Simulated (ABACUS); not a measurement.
System: FeSi₂, space group P4/mmm (No. 123).

Input file:
```
INPUT_PARAMETERS
suffix              FeSi2
calculation         scf
basis_type          lcao
pseudo_dir          ./
orbital_dir         ./
symmetry            1
dft_functional      pbe
ecutwfc             100
pseudo_rcut         10
nspin               2
nbands              18
ks_solver           genelpa
smearing_method     fd
smearing_sigma      0.00367493
scf_thr             1e-07
scf_nmax            100
mixing_type         broyden
mixing_beta         0.4
cal_force           1
cal_stress          1
out_mul             1
```

Launched with:
```bash
OMP_NUM_THREADS=1 mpirun -np 4 abacus > log
```

Computed with ABACUS 3.10.1: DFT in plane waves or numerical atomic orbitals with pseudopotentials, collinear spins; energies at scaled volumes of the given cell, shape and fractions fixed, counted from the fit's minimum, third-order Birch-Murnaghan fit. Level: PBE, collinear spin.

- k mesh: 9×9×5
- occupations: Fermi–Dirac
- smearing width: 0.05 eV
- potentials: SPMS ONCV 1.0 PBE
- wave cutoff: 1361 eV
- density cutoff: 5442 eV
- program settings: basis TZDP

What does the calculation give for the energy and pressure against volume? The volume takes the values 11.57, 12.07, 12.56, 13.05 Å³/atom.

A third-order Birch–Murnaghan fit gives V0 = 12.55 Å³/atom, B0 = 183 GPa and B′ = 4.7. The energy is 50.93 meV/atom at volume 11.57 Å³/atom and 10.49 meV/atom at 13.05 Å³/atom; the lowest computed point is at volume 12.56 Å³/atom (0.00 meV/atom), and no other minimum shows among the points. The pressure falls from 17.95 GPa at volume 11.57 Å³/atom to −6.51 GPa at 13.05 Å³/atom, and changes sign near 12.56 Å³/atom.

```csv
volume (Å³/atom),energy (meV/atom),pressure (GPa)
11.57,50.93,17.95
12.07,11.64,7.96
12.56,0.00,-0.08
13.05,10.49,-6.51
```

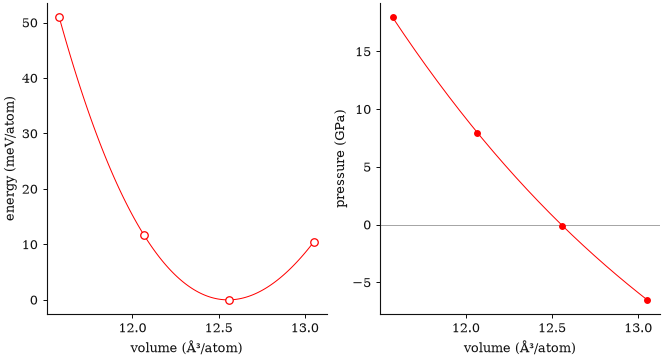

Limits of the calculation: home made orbitals; shape and atomic fractions are frozen while scaling, which makes layered, chain and framework solids too stiff.

Cost: 5 timed runs behind this (PBE equation of state; inputs of 3 atoms) took 21 to 95 s of wall time each (median 26 s), on 4 MPI ranks of AMD EPYC 9R45 (Zen 5). The hosts were shared with other jobs, which can slow a run.
